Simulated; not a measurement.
```xyz
5
Lattice="4.0304 0.0000 0.0000 0.0000 4.0304 0.0000 0.0000 0.0000 21.7417" Properties=species:S:1:pos:R:3 pbc="T T T"
Ge    0.0000    2.0152    4.0000
Ge    0.0000    0.0000    5.4250
Ge    2.0152    0.0000    6.9180
Ge    2.0152    2.0152    8.3416
F     2.5190    0.0000   11.1417
```

A point of a scan over the structure, not its minimum; not relaxed (largest force 1.0 eV/Å); computed without spin polarisation; PAW files of the earlier set (soft_1).

The calculation used DFT PBE+D3(BJ), scalar-relativistic, plane waves, PAW.

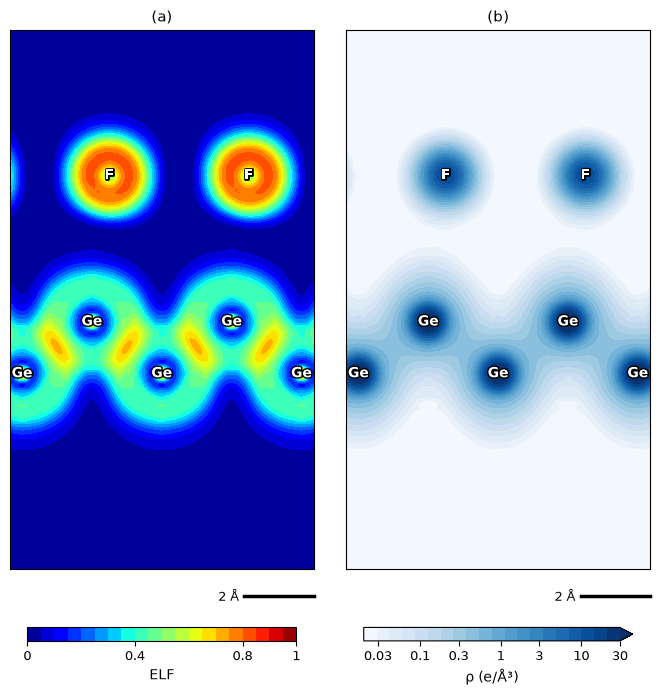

Ge4F (slab). (a) electron localisation function; (b) valence charge density (pseudo) on the (010) plane of the calculation cell, a cut from vacuum to vacuum.

Core electrons are frozen (PAW), and the valence fields are smoothed inside the atomic spheres.

Question: Interpret the plot.

Answer: Atoms in the plane: Ge and F. Ge–Ge (2.51 Å): the density is about 0.44 e/Å³ at the midpoint; the ELF peaks at about 0.70 between the atoms. The density dies away to nearly zero in the vacuum. The features right at Ge lie inside the PAW spheres, where the map follows smoothed inner orbitals and isn't to be read closely.

Cost: the PBE+D3(BJ) single point behind this (5 atoms in its input) took 18 s on one thread of Intel Xeon Platinum 8559C (Emerald Rapids), with a peak memory of 0.56 GiB. The command was `dft run input.yaml --threads 1 --pin off --max-ram 3072MiB --backend cpu --events-out ev --progress --plain --runs-dir out`. The host was shared, and the program was a development build.
